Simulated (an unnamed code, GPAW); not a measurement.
# Energy-loss spectra of AgAs3 (model structure) at finite momentum

What would EELS show for AgAs3 (model structure) at finite q? The cell was made here by substitution or stacking, whether or not such a phase is known. It was built so: All Au replaced by Ag and Sb replaced by As in the Im-3m structure of Sb3Au. The cell is first relaxed with the unnamed code.

Method: DFT, LDA, plane-wave PAW (GPAW data sets), scalar-relativistic, RPA, finite momentum transfer, in GPAW 26.7.0.

### Step 1. Starting point

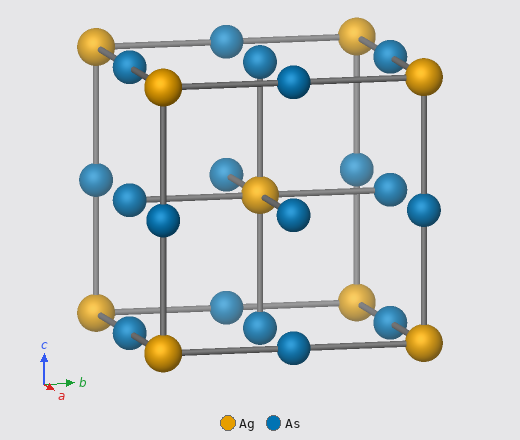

The starting structure, seen slightly off an axis (silver orange, arsenic blue). This picture shows the conventional cell, with its axes. Some periodic images of atoms are drawn too.

Coordinates:

```cif
data_structure
_symmetry_space_group_name_H-M 'Im-3m'
_symmetry_Int_Tables_number 229
_cell_length_a 5.5753
_cell_length_b 5.5753
_cell_length_c 5.5753
_cell_angle_alpha 90.000
_cell_angle_beta 90.000
_cell_angle_gamma 90.000
_cell_volume 173.31
loop_
_atom_site_label
_atom_site_type_symbol
_atom_site_symmetry_multiplicity
_atom_site_Wyckoff_symbol
_atom_site_fract_x
_atom_site_fract_y
_atom_site_fract_z
_atom_site_occupancy
Ag1 Ag 2 a 0.00000 0.00000 0.00000 1
As1 As 6 b 0.00000 0.00000 0.50000 1
```

### Step 2. Relaxation

Spectra hang on bond lengths, so the cell is first brought to its minimum.

This step: DFT, LDA, plane-wave PAW, default files, scalar-relativistic, relaxation (unnamed code).

Input file input.yaml:

```yaml
crystal:
  lattice:
    - [-2.7876745, 2.7876745, 2.7876745]
    - [2.7876745, -2.7876745, 2.7876745]
    - [2.7876745, 2.7876745, -2.7876745]
  atoms:
    - { symbol: Ag, position: [0.0, 0.0, 0.0] }
    - { symbol: As, position: [0.5, 0.5, 0.0] }
    - { symbol: As, position: [0.5, 0.0, 0.5] }
    - { symbol: As, position: [0.0, 0.5, 0.5] }
kpoints:
  mp_grid: { grid: [6, 6, 6] }
scf:
  occupations: { method: fermi_dirac, width: 0.05 }
hamiltonian:
  xc: lda
output:
  forces: true
  stress: true
relax:
  f_tol: 0.02
  max_steps: 50
  cell: {}
```

The run is started by

```
dft run input.yaml --threads 1 --pin off --max-ram 4096MiB --backend cpu --events-out ev --progress --plain --runs-dir out
```

Numbers of over 12 decimals in the logs are rounded to 6 here.

Output:

```text
Engine: dft, aarch64-unknown-linux-gnu
Pseudopotentials: kind: paw
Pseudopotential: Ag, paw, valence charge 19, recommended cutoff 420 eV (normal), Ag.paw
Pseudopotential: As, paw, valence charge 15, recommended cutoff 420 eV (normal), As.paw
Functional definition: SPW92
  exchange = slater_x
  correlation = pw_c
Crystal: 4 atoms, lattice volume = 86.654 Å³
Basis set: ecut = 420 eV, 1721 PW (Γ)
[...]
F+E_penalty+E_count = -21778.55097264 eV   max|allowed force component| = 3.292e-30 eV/Å   (the final SCF, on the basis selected at the relaxed cell)
  cell:  # Å, volume = 73.9755 Å³
    - [-2.644495, 2.644495, 2.644495]
    - [2.644495, -2.644495, 2.644495]
    - [2.644495, 2.644495, -2.644495]
  atoms:
    - { symbol: Ag, position: [0, 0, 0] }
    - { symbol: As, position: [0.5, 0.5, 0] }
    - { symbol: As, position: [0.5, 0, 0.5] }
    - { symbol: As, position: [0, 0.5, 0.5] }
[key lines of the parts left out:]
SCF converged after 7 iterations
Free energy (F): -21778.550973 eV
Fermi energy:    13.102740 eV
P = ⅓ Tr σ = -0.0108 GPa (-0.108 kbar)
```

Elapsed: 12 s, on 1 thread of Arm Neoverse V1, shared host; peak memory 0.36 GiB.

The steps of the relaxation:

| step | energy less that of the first step (eV) | largest force component (eV/Å) | pressure (GPa) | volume (Å³) |
| --- | --- | --- | --- | --- |
| 1 | 0.0000 | 0.0000 | -11.02 | 86.65 |
| 2 | -0.5077 | 0.0000 | -0.82 | 74.59 |
| 3 | -0.5093 | 0.0000 | 0.29 | 73.76 |
| 4 | -0.5095 | 0.0000 | 0.00 | 73.98 |
| 5* | -0.5072 | 0.0000 | -0.01 | 73.98 |

Relaxation steps marked * repeat the geometry before them on a plane-wave basis chosen anew for their cell, so energy and pressure can jump there.

The run keeps the 48 symmetry operations that it works with, so distortions that break them were not tested.

| conventional cell, symmetrised | before | after | change |
| --- | --- | --- | --- |
| a (Å) | 5.575 | 5.289 | -5.1 % |
| b (Å) | 5.575 | 5.289 | -5.1 % |
| c (Å) | 5.575 | 5.289 | -5.1 % |
| volume (Å³/atom) | 21.66 | 18.49 | -14.6 % |

Final coordinates:

```cif
data_structure
_symmetry_space_group_name_H-M 'P 1'
_symmetry_Int_Tables_number 1
_cell_length_a 4.5804
_cell_length_b 4.5804
_cell_length_c 4.5804
_cell_angle_alpha 109.471
_cell_angle_beta 109.471
_cell_angle_gamma 109.471
_cell_volume 73.98
loop_
_atom_site_label
_atom_site_type_symbol
_atom_site_fract_x
_atom_site_fract_y
_atom_site_fract_z
_atom_site_occupancy
Ag1 Ag 0.00000 0.00000 0.00000 1
As2 As 0.50000 0.50000 0.00000 1
As3 As 0.50000 0.00000 0.50000 1
As4 As 0.00000 0.50000 0.50000 1
```

The relaxation ends with a pressure of -0.01 GPa.

### Step 3. Ground state

First the ground state: is it a metal or has it a gap?

This step: DFT, LDA, plane-wave PAW (GPAW data sets), scalar-relativistic, ground state (GPAW 26.7.0).

Input file gs.py:

```python
from ase import Atoms
from ase.dft.bandgap import bandgap
from gpaw import GPAW, PW, FermiDirac

atoms = Atoms(['Ag', 'As', 'As', 'As'],
              cell=[[-2.644494724500, 2.644494724500, 2.644494724500],
                    [2.644494724500, -2.644494724500, 2.644494724500],
                    [2.644494724500, 2.644494724500, -2.644494724500]],
              scaled_positions=[[1.000000000000, 0.000000000000, 0.000000000000],
                                [0.500000000000, 0.500000000000, 0.000000000000],
                                [0.500000000000, 0.000000000000, 0.500000000000],
                                [0.000000000000, 0.500000000000, 0.500000000000]],
              pbc=[True, True, True])
atoms.calc = GPAW(mode=PW(450), xc='LDA', kpts={'size': (6, 6, 6), 'gamma': True},
                  occupations=FermiDirac(0.05), maxiter=150, txt='gs.txt')
print('energy (eV)', atoms.get_potential_energy())
print('Fermi level (eV)', atoms.calc.get_fermi_level())
print('valence electrons', atoms.calc.get_number_of_electrons())
print('gap (eV)', bandgap(atoms.calc, output=None)[0])
print('direct gap (eV)', bandgap(atoms.calc, direct=True, output=None)[0])
atoms.calc.write('gs.gpw')
```

The run is started by

```
OMP_NUM_THREADS=1 python gs.py
```

Output:

```text
__  _  _
 | _ |_)|_||  |
 |__||  | ||/\| - 26.7.0

Versions:
  Python: 3.12.14
  ASE:    3.29.0
  Numpy:  2.5.5
  Scipy:  1.18.1
  Libxc:  7.0.0

Input parameters:
  mode=PW(ecut=450.000000),
  kpts=MonkhorstPack(size=(6, 6, 6), gamma=True),
  maxiter=150,
  occupations=Occupations(name='fermi-dirac', width=0.05, fixmagmom=False),
  xc=XC(name='LDA')

Diagonalizing LCAO Hamiltonian
Converting LCAO to pw mode

[...]
| band index |      eig [eV] | occ [0-2] |
|          0 |       -48.222 |     2.000 |
|        ... |               |           |
|          9 |         3.422 |     2.000 |
|         10 |         3.422 |     2.000 |
[...]
|         22 |        13.927 |     0.000 |
|         23 |        13.927 |     0.000 |

No gap
No difference between direct/indirect transitions

--- standard output ---
energy (eV) -19.478816
Fermi level (eV) 7.747863
valence electrons 32.0
gap (eV) 0.0
direct gap (eV) 0.0
[key lines of the parts left out:]
Converged in 8 steps
Free energy:     -19.490313
dipole moment: (-17.201526, -17.201526, -17.201526)  # |e|*Ang
```

This step gave:

| Item | Value |
| --- | --- |
| energy | -19.48 eV |
| Fermi energy | 7.748 eV |
| electrons | 32 |

There are states at the Fermi level within the smearing, so the occupations stay smeared.

### Step 4. Bands for the response

At the fixed density, many empty bands are solved on the mesh of the response, since the spectrum sums over them.

This step: DFT, LDA, plane-wave PAW (GPAW data sets), scalar-relativistic, bands at fixed density (GPAW 26.7.0).

Input file nscf.py:

```python
from ase.dft.bandgap import bandgap
from gpaw import GPAW, FermiDirac

calc = GPAW('gs.gpw').fixed_density(kpts={'size': (12, 12, 12), 'gamma': True}, nbands=58, convergence={'bands': 52},
                                    occupations=FermiDirac(0.05), txt='nscf.txt')
print('gap (eV)', bandgap(calc, output=None)[0])
print('direct gap (eV)', bandgap(calc, direct=True, output=None)[0])
print('top band over the Fermi level (eV)', min(calc.get_eigenvalues(kpt=k)[51] for k in range(len(calc.get_ibz_k_points()))) - calc.get_fermi_level())
calc.write('full.gpw', mode='all')
```

The run is started by

```
OMP_NUM_THREADS=1 python nscf.py
```

Output:

```text
Diagonalizing LCAO Hamiltonian
Converting LCAO to pw mode
convergence criteria:
- Maximum integral of absolute [eigenst]ate change: 4e-08 eV^2 / valence electron
maximum number of iterations: 150

SCF iterations
|iter     |      energy | eigst |  dens |
|iter:   1||             | +3.40 |       |
|iter:   2||             | +2.15 |       |
|iter:   3||             | +1.02 |       |
[...]
|iter:  12||             | -6.86 |       |
|iter:  13||             | -7.25 |       |
|iter:  14||             | -7.63c|       |
SCF steps: 14
  __  _  _
 | _ |_)|_||  |
 |__||  | ||/\| - 26.7.0

Versions:
  Python: 3.12.14
  ASE:    3.29.0
  Numpy:  2.5.5
  Scipy:  1.18.1
  Libxc:  7.0.0

Input parameters:
  mode=PW(ecut=450.000000),
  convergence={'bands': 52},
  gpts=array([24, 24, 24]),
  kpts=MonkhorstPack(size=(12, 12, 12), gamma=True),
  maxiter=150,
  nbands=58,
  occupations=Occupations(name='fermi-dirac', width=0.05, fixmagmom=False),
  parallel={},
  xc=XC(name='LDA')

--- standard output ---
gap (eV) 0.0
direct gap (eV) 0.0
top band over the Fermi level (eV) 27.528868
```

### Step 5. Loss at finite momentum

At finite momentum transfer the loss function −Im 1/ε shows plasmons and single-particle transitions.

This step: DFT, LDA, plane-wave PAW (GPAW data sets), scalar-relativistic, RPA, finite momentum transfer (GPAW 26.7.0).

Input file eels.py:

```python
import numpy as np
from gpaw.response.df import DielectricFunction

df = DielectricFunction('full.gpw', frequencies={'type': 'nonlinear', 'domega0': 0.03, 'omega2': 8},
                        ecut=50,
                        eta=0.05,
                        nbands=52,
                        txt='df.txt')
for i, q_c in enumerate([[0.0833333333, 0.0000000000, 0.0000000000], [0.1666666667, 0.0000000000, 0.0000000000], [0.3333333333, 0.0000000000, 0.0000000000], [0.5000000000, 0.0000000000, 0.0000000000]]):
    df.get_eels_spectrum(xc='RPA', q_c=np.array(q_c), filename=f'eels_{i}.csv')
```

The run is started by

```
OMP_NUM_THREADS=1 python eels.py
```

Output:

```text
Using integrator: PointIntegrator
NonLinearFrequencyDescriptor(from 0.000 to 89.005 eV, 530 points)
Nonperiodic BCs:  [False False False]
Using integrator: PointIntegrator
NonLinearFrequencyDescriptor(from 0.000 to 89.005 eV, 530 points)
Nonperiodic BCs:  [False False False]
Using integrator: PointIntegrator

Calculating chi0 body with:
    Ground state adapter containing:
    Number of spins: 1
    Number of kpoints: 1728
    Number of irreducible kpoints: 72
    Number of completely occupied states: 12
    Number of partially occupied states: 18

    Linear response parametrization:
    q_c: [0.0833333333, 0.0, 0.0]
    Number of frequency points: 530
    Planewave cutoff: 50.0
    Number of bands: 52
    Number of planewaves: 55
    Broadening (eta): 0.05

Integrating chi0 body.

Symmetries of q_c:
    Direct symmetries (Uq -> q): 4
    Indirect symmetries (TUq -> q): 0
In total 4 allowed symmetries.

510 groups of equivalent kpoints. 70.486111% reduction.

Integral kind: spectral function
```

Read-outs, printed or worked out from the files:

```
centre of weight of the strongest loss peak in the window : 20.15 eV
```

The loss function −Im 1/ε(q,E) has structure finer than the step of the table below, so its rows give means over 2 eV, whole bins alone (the curve runs from 0 to 27.5 eV). Peaks (eV: height): q = 0.14 Å⁻¹ 20.8: 2.58; q = 0.28 Å⁻¹ 20.8: 2.60; q = 0.56 Å⁻¹ 21.5: 2.53; q = 0.84 Å⁻¹ 22.3: 2.33.

The momentum lies along (0.00, 0.71, 0.71); shown as far as the bands summed reach, 27 eV; sum at mesh points, not converged in k. Table of loss function −Im 1/ε(q,E) by energy loss; means over each step:

| energy loss (eV) | q = 0.14 Å⁻¹ | q = 0.28 Å⁻¹ | q = 0.56 Å⁻¹ | q = 0.84 Å⁻¹ |
| --- | --- | --- | --- | --- |
| 2 | 0.0100 | 0.0142 | 0.0257 | 0.0292 |
| 4 | 0.0600 | 0.0528 | 0.0448 | 0.0508 |
| 6 | 0.167 | 0.147 | 0.0831 | 0.0684 |
| 8 | 0.245 | 0.237 | 0.214 | 0.136 |
| 10 | 0.349 | 0.333 | 0.309 | 0.274 |
| 12 | 0.505 | 0.484 | 0.405 | 0.398 |
| 14 | 0.683 | 0.692 | 0.617 | 0.452 |
| 16 | 1.25 | 1.18 | 0.988 | 0.701 |
| 18 | 1.96 | 1.78 | 1.31 | 0.985 |
| 20 | 2.28 | 2.23 | 1.93 | 1.39 |
| 22 | 2.05 | 2.16 | 2.35 | 2.10 |
| 24 | 1.39 | 1.46 | 1.73 | 1.93 |
| 26 | 1.000 | 1.04 | 1.09 | 1.32 |

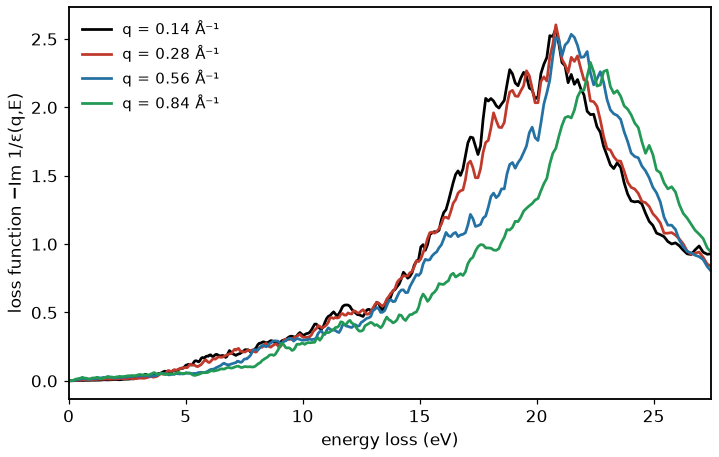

Loss function −Im 1/ε(q,E), plotted against energy loss.

### Step 6. Outcome

```json
{
  "centre of weight of the strongest loss peak in the window (loss at finite momentum, q = 0.14 per Å)": "20.1 eV"
}
```

At q = 0.14 Å⁻¹ the loss function has distinct maxima near 17.2 eV, 18.9 eV and 20.8 eV. Loss at finite momentum: the centre of weight of the main loss peak, taken over the points above half height, moves from 20.1 eV at q = 0.14 Å⁻¹ to 22.8 eV at 0.84 Å⁻¹. Heights and fine structure depend on the k-mesh and the broadening typed. The window ends at 27 eV, and stronger loss can lie above it. 

[Machine, clock and banner lines and Python warnings are left out of the logs.]

[Logs are printed without paths, hosts, clocks, repeated set-up lines and the standing remarks that a program may print on its own settings, such as how far it seeks lower states.]

[Hosts, paths, dates, database ids (printed as entryN), source tags and the programs' standing remarks are cut or masked in the printed files.]
